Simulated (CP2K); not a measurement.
# C2H3FO (acetyl fluoride): PBE/DZVP-MOLOPT-SR-GTH (core potential)

Aim: the energy change on altering one bond length of C2H3FO (acetyl fluoride) at PBE/DZVP-MOLOPT-SR-GTH (core potential), from 2 runs. 

The calculation is run with CP2K 2026.2.

**The experiment to reproduce.**

NIST CCCBDB quotes, for the gas: dipole moment 2.96 D.

How close the calculation comes is told below.

## (1) The molecule

The species is C2H3FO (7 atoms), meant as a singlet with charge 0. As SMILES, `CC(=O)F`. The shape is that of a PBE0-D4/def2-TZVP optimisation.

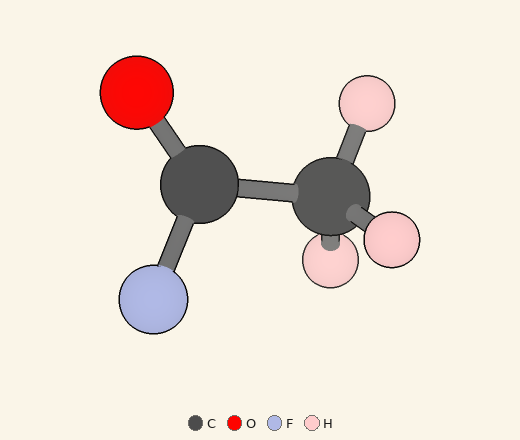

The structure, seen from a chosen angle (carbon dark grey, oxygen red, fluorine light blue, hydrogen pink).

## (2) A single-point energy at PBE/DZVP-MOLOPT-SR-GTH (core potential)

calc.inp reads:

```
&global
    project calc
    run_type ENERGY
    print_level MEDIUM
&end

&force_eval
    method Quickstep
    &dft
        basis_set_file_name BASIS_MOLOPT
        potential_file_name GTH_POTENTIALS
        ! Quickstep
        &qs
            method GPW
            eps_default 1.0E-10
        &end
        ! plane-wave cutoff in Ry
        &mgrid
            cutoff 400
            rel_cutoff 50
            ngrids 4
        &end
        &poisson
            periodic NONE
            poisson_solver MULTIPOLE
        &end
        ! self-consistent field
        &scf
            scf_guess ATOMIC
            eps_scf 1.0E-06
            max_scf 50
            &ot
                minimizer DIIS
                preconditioner FULL_ALL
            &end
            &outer_scf
                eps_scf 1.0E-06
                max_scf 10
            &end
        &end
        ! exchange and correlation
        &xc
            &xc_functional PBE
            &end
        &end
        ! extra output
        &print
            &moments
                periodic F
                reference COM
                max_moment 1
            &end
            &mo_cubes
                nlumo 3
                nhomo -1
                write_cube F
            &end
            &hirshfeld OFF
            &end
        &end
    &end
    &subsys
        &cell
            abc 10 8.7 10.2
            periodic NONE
        &end
        &coord
            C      0.485310     0.015050     0.443640
            C     -0.694890    -0.034350    -0.460580
            O     -1.835410    -0.165690    -0.191770
            F     -0.310690     0.097630    -1.749400
            H      0.165320    -0.091900     1.476660
            H      1.180650    -0.783140     0.176830
            H      1.009710     0.962410     0.304610
        &end
        &topology
            &center_coordinates
            &end
        &end
        &kind C
            basis_set DZVP-MOLOPT-SR-GTH-q4
            potential GTH-PBE-q4
        &end
        &kind O
            basis_set DZVP-MOLOPT-SR-GTH-q6
            potential GTH-PBE-q6
        &end
        &kind F
            basis_set DZVP-MOLOPT-SR-GTH-q7
            potential GTH-PBE-q7
        &end
        &kind H
            basis_set DZVP-MOLOPT-SR-GTH-q1
            potential GTH-PBE-q1
        &end
    &end
&end
```

Command:

```
$ OMP_NUM_THREADS=1 cp2k.psmp -i calc.inp -o calc.out
```

Log, cut to the lines that bear on the results:

```text
CP2K| version string:                                       CP2K version 2026.2
[...]
 GLOBAL| Method name                                                        CP2K
[...]
 GLOBAL| Run type                                                         ENERGY
[...]
 DFT| Spin restricted Kohn-Sham (RKS) calculation                            RKS
 DFT| Multiplicity                                                             1
[...]
 DFT| Charge                                                                   0
[...]
 FUNCTIONAL| PBE:
 QS| Method:                                                                 GPW
[...]
 QS| Density cutoff [a.u.]:                                                200.0
[...]
 QS| Relative density cutoff [a.u.]:                                        25.0
[...]
                             - Atoms:                                          7
[...]
                             - Spherical basis functions:                     67
[...]
 Number of electrons:                                                         24
[...]
     1 OT DIIS     0.15E+00    0.8     0.20050419       -51.6145577198 -5.16E+01
[...]
    24 OT DIIS     0.15E+00    0.9     0.00000068       -53.4410729289 -4.64E-11
  *** SCF run converged in    24 steps ***
[...]
  Overlap energy of the core charge distribution:               0.00000198978495
  Self energy of the core charge distribution:               -136.74007753150030
  Core Hamiltonian energy:                                     39.88949707840259
  Hartree energy:                                              56.12797659147168
  Exchange-correlation energy:                                -12.71847105710608
  Total energy:                                               -53.44107292894716
[...]
                     Mulliken Population Analysis
 #  Atom  Element  Kind  Atomic population                           Net charge
       1     C        1          4.276276                             -0.276276
       2     C        1          3.655847                              0.344153
       3     O        2          6.226567                             -0.226567
       4     F        3          7.135750                             -0.135750
       5     H        4          0.904488                              0.095512
       6     H        4          0.900526                              0.099474
       7     H        4          0.900545                              0.099455
 # Total charge                             24.000000                 -0.000000
[...]
  Dipole moment [Debye]
    X=  0.2519007E+01 Y=  0.1585675E+00 Z=  0.1233113E+01  Total=      2.8091119
[...]
 HOMO - LUMO gap [eV] :    5.730617
 ENERGY| Total FORCE_EVAL ( QS ) energy [hartree]            -53.441072928947158
[...]
```

Wall time 23 s (1 thread of Arm Neoverse V2, shared host); peak memory 0.71 GiB.

## (3) The distorted shape at the same level

run.inp reads:

```
&GLOBAL
  PROJECT run
  RUN_TYPE ENERGY
  PRINT_LEVEL MEDIUM
&END GLOBAL
&FORCE_EVAL
  METHOD QUICKSTEP
  &DFT
    BASIS_SET_FILE_NAME BASIS_MOLOPT
    POTENTIAL_FILE_NAME GTH_POTENTIALS
    CHARGE 0
    MULTIPLICITY 1
    &QS
      METHOD GPW
      EPS_DEFAULT 1.0E-10
    &END QS
    &MGRID
      CUTOFF 400
      REL_CUTOFF 50
      NGRIDS 4
    &END MGRID
    &POISSON
      PERIODIC NONE
      POISSON_SOLVER MULTIPOLE
    &END POISSON
    &SCF
      SCF_GUESS ATOMIC
      EPS_SCF 1.0E-06
      MAX_SCF 150
      ADDED_MOS 5
      &DIAGONALIZATION
        ALGORITHM STANDARD
      &END DIAGONALIZATION
      &MIXING
        METHOD PULAY_MIXING
        ALPHA 0.3
        NBUFFER 4
      &END MIXING
    &END SCF
    &XC
      &XC_FUNCTIONAL PBE
      &END XC_FUNCTIONAL
    &END XC
    &PRINT
      &MOMENTS
        PERIODIC F
        REFERENCE COM
        MAX_MOMENT 1
      &END MOMENTS
      &MO ON
        ENERGIES T
        OCCUPATION_NUMBERS T
        NDIGITS 6
        &EACH
          QS_SCF 0
        &END EACH
        ADD_LAST NUMERIC
      &END MO
      &HIRSHFELD OFF
      &END HIRSHFELD
    &END PRINT
  &END DFT
  &SUBSYS
    &CELL
      ABC [angstrom] 10.2 9 10.2
      PERIODIC NONE
    &END CELL
    &COORD
      UNIT bohr
      C      0.5229023     0.4809485     0.9896174
      C     -1.7073524     0.3875961    -0.7191107
      O     -3.8626229     0.1393994    -0.2111334
      F     -0.9813197     0.6370021    -3.1546275
      H     -0.0817911     0.2788423     2.9417423
      H      2.2311051    -1.4799201     0.3341603
      H      1.5138747     2.2711995     0.7268888
    &END COORD
    &TOPOLOGY
      &CENTER_COORDINATES
      &END CENTER_COORDINATES
    &END TOPOLOGY
    &KIND C
      BASIS_SET DZVP-MOLOPT-SR-GTH-q4
      POTENTIAL GTH-PBE-q4
    &END KIND
    &KIND O
      BASIS_SET DZVP-MOLOPT-SR-GTH-q6
      POTENTIAL GTH-PBE-q6
    &END KIND
    &KIND F
      BASIS_SET DZVP-MOLOPT-SR-GTH-q7
      POTENTIAL GTH-PBE-q7
    &END KIND
    &KIND H
      BASIS_SET DZVP-MOLOPT-SR-GTH-q1
      POTENTIAL GTH-PBE-q1
    &END KIND
  &END SUBSYS
&END FORCE_EVAL
```

Command:

```
$ OMP_NUM_THREADS=1 cp2k.psmp run.inp > run.out
```

Log, cut to the lines that bear on the results:

```text
CP2K| version string:                                       CP2K version 2026.2
[...]
 GLOBAL| Method name                                                        CP2K
[...]
 GLOBAL| Run type                                                         ENERGY
[...]
 DFT| Spin restricted Kohn-Sham (RKS) calculation                            RKS
 DFT| Multiplicity                                                             1
[...]
 DFT| Charge                                                                   0
[...]
 FUNCTIONAL| PBE:
 QS| Method:                                                                 GPW
[...]
 QS| Density cutoff [a.u.]:                                                200.0
[...]
 QS| Relative density cutoff [a.u.]:                                        25.0
[...]
                             - Atoms:                                          7
[...]
                             - Spherical basis functions:                     67
[...]
 Number of electrons:                                                         24
[...]
     1 NoMix/Diag. 0.30E+00    0.9     0.99424326       -52.8570278440 -5.29E+01
[...]
    24 Pulay/Diag. 0.30E+00    1.0     0.00000043       -53.4046527864 -6.70E-06
  *** SCF run converged in    24 steps ***
[...]
  Overlap energy of the core charge distribution:               0.00000169074803
  Self energy of the core charge distribution:               -136.74007753150030
  Core Hamiltonian energy:                                     39.67889969463468
  Hartree energy:                                              56.29612782275491
  Exchange-correlation energy:                                -12.63960446307048
  Total energy:                                               -53.40465278643316
[...]
  Dipole moment [Debye]
    X=  0.2628672E+01 Y=  0.3988514E-01 Z=  0.1206623E+01  Total=      2.8926539
 ENERGY| Total FORCE_EVAL ( QS ) energy [hartree]            -53.404652786433161
[...]
```

It took 25 s on 1 thread of Arm Neoverse V2, shared host; peak memory 1.1 GiB.

## (4) Outcome

Level: PBE/DZVP-MOLOPT-SR-GTH (core potential).

| quantity | value |
| --- | --- |
| first shape: total energy | -53.44107 Eh |
| first shape: dipole moment | 2.81 D |
| first shape: HOMO energy | -7.27 eV |
| first shape: LUMO energy | -1.54 eV |
| first shape: HOMO–LUMO gap | 5.73 eV |
| distorted shape: total energy | -53.40465 Eh |
| distorted shape: dipole moment | 2.89 D |
| distorted shape: HOMO energy | -7.24 eV |
| distorted shape: LUMO energy | -1.74 eV |
| distorted shape: HOMO–LUMO gap | 5.50 eV |
| energy change with the C1–H6 bond stretched from 1.092 to 1.419 Å | 0.991 eV |

**Reading.** With the C1–H6 bond stretched from 1.092 to 1.419 Å the energy rises by 0.99 eV (95.6 kJ/mol). The first shape isn't relaxed at this level, so the change isn't measured from a minimum. The measured dipole moment is 2.96 D (NIST CCCBDB); the computed value is 0.15 D (5 %) too low.
